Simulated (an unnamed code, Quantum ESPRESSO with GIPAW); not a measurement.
# How 17O shifts follow the surroundings

All values are calculated: GIPAW with PBEsol, plane-wave PAW files from pslibrary 1.0.0 recipes, without spin-orbit coupling and without the macroscopic shape term, which differs by a few ppm between crystals (Quantum ESPRESSO with GIPAW, a patched development version); field gradients by the unnamed code, PAW set soft_1.

Some cells are computed entries of the Materials Project and may be hypothetical forms.

One O site from each crystal (a cation's neighbours lie within 1.2 to 1.3 times its shortest bond, with room for larger anions, an anion's are the cations that count it, and covalent partners count by their radii):

| crystal | space group | surroundings | neighbours | mean bond (Å) | σ_iso (ppm) | span (ppm) | \|C_Q\| (MHz) |
| --- | --- | --- | --- | --- | --- | --- | --- |
| SiO2 | I4/mmm | bridging Si-O-Si, 180° | 2 | 1.601 | 222.3 | 102.6 | 6.51 |
| SiO2 | Im-3m | bridging Si-O-Si, 159° | 2 | 1.608 | 217.8 | 93.8 | 6.24 |
| SiO2 | I-43m | bridging Si-O-Si, 154° | 2 | 1.618 | 215.2 | 91.4 | 6.30 |
| SiO2 | Imma | bridging Si-O-Si, 150° | 2 | 1.612 | 213.5 | 86.5 | 6.01 |
| SiO2 | Pmma | bridging Si-O-Si, 151° | 2 | 1.614 | 210.1 | 88.5 | 6.04 |
| SiO2 | C2 | bridging Si-O-Si, 142° | 2 | 1.621 | 201.4 | 75.3 | 5.83 |
| SiO2 | Pccn | bridging Si-O-Si, 134° | 2 | 1.625 | 200.2 | 72.5 | 5.49 |
| SiO2 | Ccce | bridging Si-O-Si, 128° | 2 | 1.642 | 192.8 | 72.6 | 6.10 |
| HfSiO4 | I4_1/amd | non-bridging on Si; 3 neighbours | 3 | 1.997 | 77.9 | 85.1 | 3.02 |
| SnO2 | P6_3/mmc | bound to Sn3 | 3 | 2.114 | -25.9 | 55.7 | 4.51 |
| SrHfO3 | Pnma | bound to Hf2Sr4 | 6 | 2.619 | -86.4 | 249.1 | 0.54 |
| BaTiO3 | Amm2 | bound to Ti2Ba4 | 6 | 2.561 | -323.1 | 436.9 | 1.70 |
| BaTiO3 | R3m | bound to Ti2Ba4 | 6 | 2.557 | -338.8 | 485.2 | 1.30 |
| TiO2 | P3_121 | bridging Ti-O-Ti, 137° | 2 | 1.810 | -394.7 | 690.4 | 0.89 |

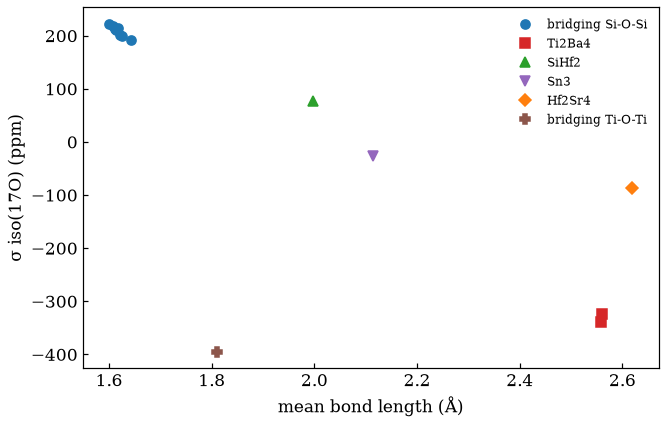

σ_iso against mean bond length, by kind of first shell.

Ranges by kind of site: bridging Si-O-Si: 192.8 to 222.3 ppm (8 sites); Ti2Ba4: -338.8 to -323.1 ppm (2 sites).

Within the 8 bridging Si-O-Si sites σ_iso falls with bond length, by about 7.6 ppm per 0.01 Å (|r| = 0.94).

**Question.** Estimate the values for two more sites:

| crystal | space group | surroundings | neighbours | mean bond (Å) |
| --- | --- | --- | --- | --- |
| SiO2 | I-4m2 | bridging Si-O-Si, 131° | 2 | 1.625 |
| SiO2 | P3_221 | bridging Si-O-Si, 142° | 2 | 1.621 |

Calculated:

```
crystal  space group            surroundings  neighbours  mean bond (Å)  σ_iso (ppm)  span (ppm)  |C_Q| (MHz)
   SiO2        I-4m2  bridging Si-O-Si, 131°           2          1.625        209.3        48.5         5.43
   SiO2       P3_221  bridging Si-O-Si, 142°           2          1.621        201.7        75.4         5.83
```

SiO2 (I-4m2) lies inside the range of the 8 listed sites of the same kind. SiO2 (P3_221) lies inside the range of the 8 listed sites of the same kind.

Wall times in the study that this comes from, which may hold more runs than are used here (PBEsol), on shared hosts:

| program | run | formula | atoms | k-mesh | cutoff | hardware | runs | wall time |
| --- | --- | --- | --- | --- | --- | --- | --- | --- |
| unnamed code | SCF and fields at the nuclei | BaTiO3; SiO2 | 5 to 18 | 3×3×3 to 7×7×7 | 420 eV | 4 threads of Arm Neoverse V2 | 2 | 1.7 to 3.9 s each |
| unnamed code | SCF and fields at the nuclei | various | 5 to 24 | 4×2×2 to 12×12×4 | 420 eV | 4 threads of Arm Neoverse V1 | 14 | 2 to 9.6 s each |

Each time is that of one step. Some steps read the files of earlier runs, which need not all be listed here.

[Logs are printed without paths, hosts, clocks, repeated set-up lines and the standing remarks that a program may print on its own settings, such as how far it seeks lower states.]

[Hosts, paths, dates, database ids (printed as entryN), source tags and the programs' standing remarks are cut or masked in the printed files.]

[This study's Quantum ESPRESSO runs used a patched development version (8.0dev).]
